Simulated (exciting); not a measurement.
Two BSE runs for the Tl L₃ edge of TlF, space group P4/nmm. Run A: exciting, all-electron LAPW+lo, LDA, exchange and screened direct term (singlet BSE), 4×4×2 shifted k points, 31 conduction bands, |G+q| up to 3 bohr⁻¹ (2 in the exchange term), full RPA screening with nempty = 59, Lorentzian half width 2.83 eV. Run B has a fault in its input.

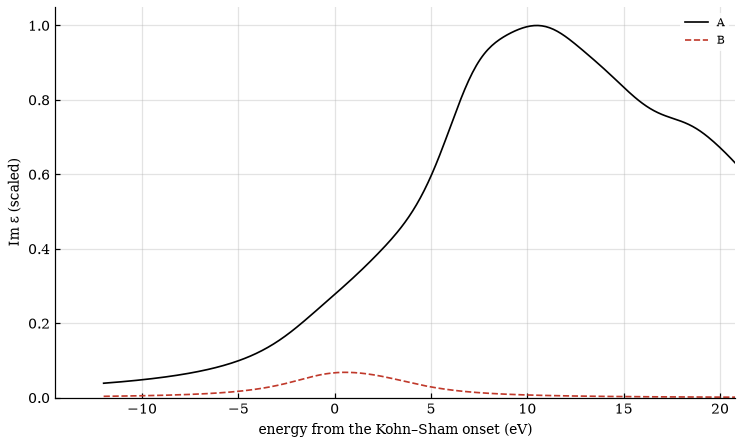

Energy from the Kohn–Sham onset, core level to the lowest empty state found on the meshes used; one zero for both, scaled to A's maximum.

Question: What most likely went wrong in run B?

Far too few conduction bands in the BSE (conduction bands from 31 to 3). The spectrum differs from run A by 98 % r.m.s. The highest maximum lies at 0.5 eV (0.07), against 10.5 eV (1.00). The first bright state moves from -1.29 to -0.98 eV. Transitions to the missing bands are absent and can't mix into the lines that are left. Other settings could leave a like mark; this is the change that was made.

Wall times in the study that this comes from, which may hold more runs than are used here (exciting, LDA, LAPW, TlF, 4 atoms), all on 2 MPI ranks of Arm Neoverse V1, shared host:

| run | k-mesh | empty bands | runs | wall time |
| --- | --- | --- | --- | --- |
| SCF | 4×4×3 | – | 2 | 38 to 45 s each |
| core-level BSE | 4×4×2 | 31 | 1 | 25 min |
| core-level BSE, from stored matrix elements (altered settings) | 4×4×2 | 3 | 1 | 4.1 min |

Each time is that of one step. Some steps read the files of earlier runs, which need not all be listed here.

[Hosts, paths, dates, database ids (printed as entryN), source tags and the programs' standing remarks are cut or masked in the printed files.]
